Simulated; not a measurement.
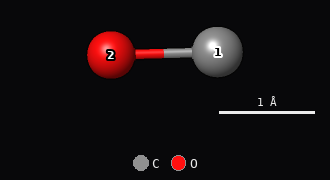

The structure as given in the input (ball-and-stick view, seen at a tilt; atoms are numbered from 1 in the order of the input).

## CO: geometry relaxation

The run: geometry relaxation of CO. Method and program: RKS PBE0-D4/def2-TZVP.

Figures and captions count atoms from 1; the log counts them from 0 in places.

## The input
```yaml
crystal:
  periodic: [false, false, false]
  atoms:
    - {symbol: C, position_ang: [-0.345327, -0.318759, -3.044409]}
    - {symbol: O, position_ang: [0.442648, 0.169724, -2.409082]}
basis:
  gaussian: {orbitals: def2-TZVP}
hamiltonian: {xc: pbe0, dispersion: d4}
relax: {f_tol: 0.005, max_steps: 200}
```

Run on 4 threads of Intel Xeon @ 2.50GHz, 31 GiB of memory available, shared host.

Command:
```bash
dft run in.yaml --threads 4 --pin off --events-out ev --progress --plain --max-ram 9574MiB
```

## Output
```
Functional definition: PBE0
  name "PBE0"
  cite "Adamo & Barone, J. Chem. Phys. 110, 6158 (1999) doi:10.1063/1.478522"
  cite "Perdew, Burke & Ernzerhof, Phys. Rev. Lett. 77, 3865 (1996) doi:10.1103/PhysRevLett.77.3865"
  parent pbe
  parameter a = 0.25
  parameter kappa = 0.804
  parameter beta = 0.06672455060314922
  exchange = (1 - a)*pbe_x(kappa = kappa, mu = beta*pi^2/3) + a*exact_x
  correlation = pbe_c(beta = beta)
331 factors; their error is unknown
mean field evaluation 1: about -3079.5649 eV, gradient 3.2e1 eV
mean field evaluation 2: about -3075.7971 eV, gradient 5.7e1 eV
mean field evaluation 4: about -3081.1592 eV, gradient 6.3e-1 eV
mean field evaluation 8: about -3081.1718 eV, gradient 1.5e-1 eV
mean field -3081.17182776 eV, -113.2309761767 hartree, gradient 2.3e-5 eV, S^2 0.000000; 0 other end points of the search recorded, 0 dependent functions left out
the calculation of the forces begins
reference -3081.17184370 eV, -113.2309767629 hartree; 7, 7 occupied and 55, 55 virtual orbitals, 331 factors
relax step   1: F+E_penalty+E_count = -3081.18042732 eV  Δ(F+E_penalty+E_count) = +0.000e0 eV  max|allowed force component| = 4.586e-2 eV/Å  Δτ_max = 0.0000 Å  (23 SCF iters, accepted)
these checks for a lower state are left out or cut short: starts, cluster_reference, orbital_swaps, neighbouring_geometries, increment
331 factors; their error is unknown
mean field evaluation 16: about -3081.1600 eV, gradient 1.5e-1 eV
mean field -3081.17184466 eV, -113.2309767979 hartree, gradient 1.9e-5 eV, S^2 0.000000; 0 other end points of the search recorded, 0 dependent functions left out
the calculation of the forces begins
reference -3081.17186061 eV, -113.2309773839 hartree; 7, 7 occupied and 55, 55 virtual orbitals, 331 factors
relax step   2: F+E_penalty+E_count = -3081.18044427 eV  Δ(F+E_penalty+E_count) = -1.694e-5 eV  max|allowed force component| = 7.868e-4 eV/Å  Δτ_max = 0.0003 Å  (27 SCF iters, accepted)
331 factors; their error is unknown
mean field evaluation 32: about -3075.8175 eV, gradient 5.7e1 eV
mean field -3081.17184466 eV, -113.2309767979 hartree, gradient 1.9e-5 eV, S^2 0.000000; 1 other end points of the search recorded, 0 dependent functions left out
the calculation of the forces begins
reference -3081.17186061 eV, -113.2309773839 hartree; 7, 7 occupied and 55, 55 virtual orbitals, 331 factors
Total energy: -3081.18046021 eV, -113.2312934137 hartree
Atom 0 at    -0.345142    -0.318645    -3.044260 Å, force    -0.000787    -0.000488    -0.000634 eV/Å
Atom 1 at     0.442463     0.169610    -2.409231 Å, force     0.000787     0.000488     0.000634 eV/Å
Dipole moment:     0.018651     0.011562     0.015038 e Å
```

## Trajectory as extended XYZ (Å, eV, eV/Å), 2 frames, from step=1 to step=2
```
2
Properties=species:S:1:pos:R:3:forces:R:3 step=1 energy=-3081.18043
C    -0.3453   -0.3188   -3.0444    0.0459   0.0284   0.0370
O     0.4426    0.1697   -2.4091   -0.0459  -0.0284  -0.0370
2
Properties=species:S:1:pos:R:3:forces:R:3 step=2 energy=-3081.18044
C    -0.3451   -0.3186   -3.0443   -0.0008  -0.0005  -0.0006
O     0.4425    0.1696   -2.4092    0.0008   0.0005   0.0006
```

## Summary

```tsv
quantity	value
outcome	converged
total energy	−3081.1805 eV
mean-field energy	−3081.1719 eV
dispersion energy	−0.0086 eV
SCF solution under orbital rotations	stable
largest force (length of the vector) at the end	0.001 eV/Å
dipole moment	0.13 D
wall time	0.65 s (CPU time 1.7 s)
peak memory	0.44 GiB
```
